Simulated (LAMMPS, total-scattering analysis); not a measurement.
# Which pattern belongs to which temperature?

(K0.19,Li0.81)(Br0.40,I0.60) (K 9.7, Li 40.3, Br 20.2, I 29.8 atom %) was run from a melt by classical molecular dynamics (LAMMPS) with the Lennard-Jones and Coulomb ion parameters for SPC/E (Joung and Cheatham, J. Phys. Chem. B 112, 9020 (2008)), full charges, 600 atoms, and sampled at 1000, 1200 and 1600 K. S(Q) is the Faber–Ziman total, Σ ci cj fi fj (Sij − 1)/⟨f⟩² + 1. Below 4 Å⁻¹ the partials are summed on the cell's own reciprocal vectors (from 0.20 Å⁻¹) and folded with a Gaussian of σ = 0.07 Å⁻¹; above it they are transforms of g(r) out to 15.7 Å, tapered over the last 40 %. X-rays take neutral-atom form factors, neutrons coherent lengths (K 3.67, Li -1.93, Br 6.79, I 5.28 fm). Absorption by Li is ignored. G(r) = 4πrρ₀[g(r) − 1] carries the resolution of a Lorch-windowed transform up to 20 Å⁻¹. The patterns are simulated, not measured. These ion parameters were fitted for water; with full charges and no polarisation the melts tend to be sluggish and to freeze at too high a temperature.

neutron S(Q):

```csv
Q (Å⁻¹),A,B,C
1.00,-1.59,-1.65,-1.35
1.25,-1.06,-1.22,-0.53
1.50,1.92,1.66,2.45
1.75,4.19,4.84,3.19
2.00,1.63,1.78,1.51
2.25,0.56,0.41,0.67
2.50,0.31,0.13,0.43
2.75,0.45,0.37,0.60
3.00,0.84,0.84,0.82
3.25,1.05,1.06,0.94
3.50,1.08,1.04,0.96
3.75,1.09,1.09,1.07
4.00,1.18,1.18,1.14
4.25,1.19,1.24,1.17
4.50,1.15,1.15,1.12
4.75,1.01,1.00,1.00
5.00,0.87,0.86,0.89
5.25,0.81,0.80,0.86
5.50,0.84,0.83,0.89
5.75,0.96,0.95,0.96
6.00,1.07,1.08,1.03
6.25,1.10,1.13,1.08
6.50,1.10,1.12,1.08
6.75,1.05,1.06,1.05
7.00,1.00,0.99,1.01
7.25,0.95,0.95,0.97
7.50,0.94,0.92,0.96
7.75,0.95,0.95,0.97
8.00,0.98,0.99,0.98
```

Maxima of the neutron G(r), r in Å (Å⁻²): A: 4.39 (2.2), 8.24 (0.8); B: 4.38 (2.5), 8.16 (1.1); C: 4.43 (1.6), 8.43 (0.6).

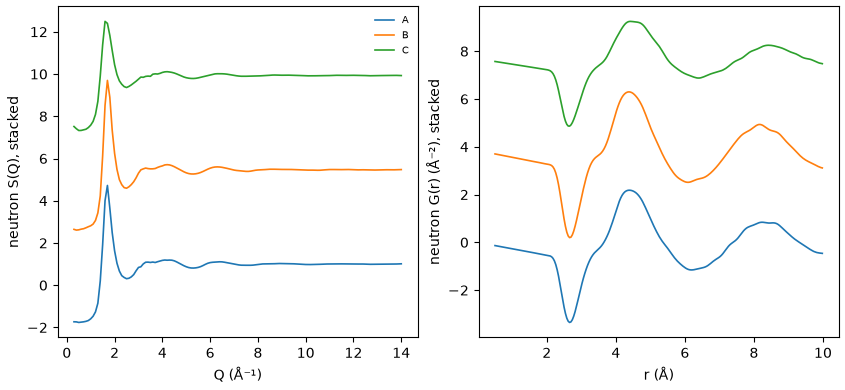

**Question.** Match A to C with the temperatures and say which state each is in.

The highest of the first maxima of G(r) sinks as thermal motion grows: B 2.46, A 2.18, C 1.56. The oscillations beyond 6 Å have r.m.s. B 0.68, A 0.59, C 0.38 Å⁻².

| pattern | T (K) | state | density (g/cm³) | largest m.s.d. (Å²) | Q6 |
| --- | --- | --- | --- | --- | --- |
| B | 1000 | liquid | 2.288 | 27.05 | 0.03 |
| A | 1200 | liquid | 2.170 | 32.03 | 0.02 |
| C | 1600 | liquid | 1.836 | 81.36 | 0.03 |

Q6 is the global bond-order parameter: in a liquid or glass it falls as one over the root of the number of bonds (a few hundredths in 600 atoms, up to 0.15 in 64), and in a crystal it lies between about 0.1 and 0.65 by structure.

Measured cost of a run of the study that this comes from (LAMMPS, dynamics of 29138 steps in all, K58Li242I179Br121, 600 atoms): 52 s on 1 thread of Intel Xeon Platinum 8559C (Emerald Rapids), shared host.

[Logs are printed without paths, hosts, clocks, repeated set-up lines and the standing remarks that a program may print on its own settings, such as how far it seeks lower states.]
